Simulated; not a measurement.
FeP, space group Pna2_1: site moment.

Method: r²SCAN; plane-wave spin-polarised DFT, collinear, default PAW files, self-consistent single point. Settings: cutoff 500 eV, 10×8×14 k-mesh, Fermi-Dirac occupations, smearing width 0.1 eV, r2SCAN, search for lower states off, initial order ferro ++++, supercell matrix ([1, 0, 0], [0, 1, 0], [0, 0, 1]), start orbitals atoms, PAW set soft 2, starting moments 2.8 2.8 2.8 2.8 0 0 0 0 μB. The run is spin-polarised, with a total moment of 2.18 μB a cell. The program's warnings: stability check not made. Functional: r²SCAN. The state is ferromagnetic and need not be the lowest. The cell is a database entry; whether it is the phase that this substance takes at low temperature was not checked, so the results belong to this structure alone. The program's own search for lower states was off in the run that this rests on.

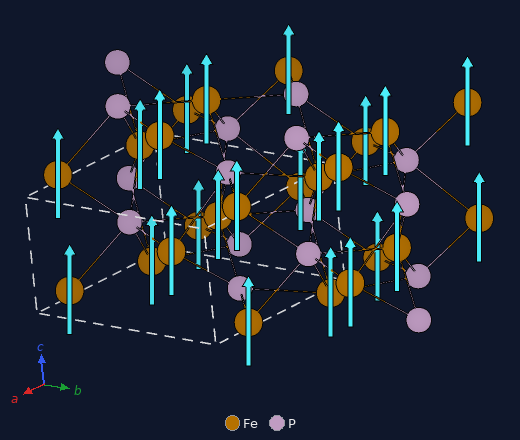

Site moment as arrows, the longest 0.601 μB. Up and down stand for the sign. Arrows give size and sign along the axis of quantisation, drawn up and down the page. 1×2×2 cells are drawn. Some periodic images of atoms are drawn too.

Read off the main features.

Of the site moment by atom, the largest in size is 0.601 μB, on Fe1. The site moments add up to 2.27 μB, near the cell's 2.18 μB; the space between the atoms is polarised against them. Symmetry leaves 2 kinds of site among the 8 atoms, and equivalent atoms carry values of equal size.

Site moment by atom:

```csv
atom,site moment (μB)
Fe1,0.601
Fe2,0.601
Fe3,0.601
Fe4,0.601
P5,-0.033
P6,-0.033
P7,-0.033
P8,-0.033
```

Run time: 7.7 min on 4 threads of Arm Neoverse V1, shared host (SCF, r2SCAN, spin-polarised, FeP, 8 atoms, k-mesh 10×8×14, cutoff 500 eV).

[Logs and program files are shortened in this print: banners, set-up blocks, solver, clock and traceback lines can be left out without a mark of their own.]

[Logs are printed without paths, hosts, clocks, repeated set-up lines and the standing remarks that a program may print on its own settings, such as how far it seeks lower states.]

[Hosts, paths, dates, database ids (printed as entryN), source tags and the programs' standing remarks are cut or masked in the printed files.]

[Where a cell is said to come from a database of computed structures, the database is the Materials Project.]
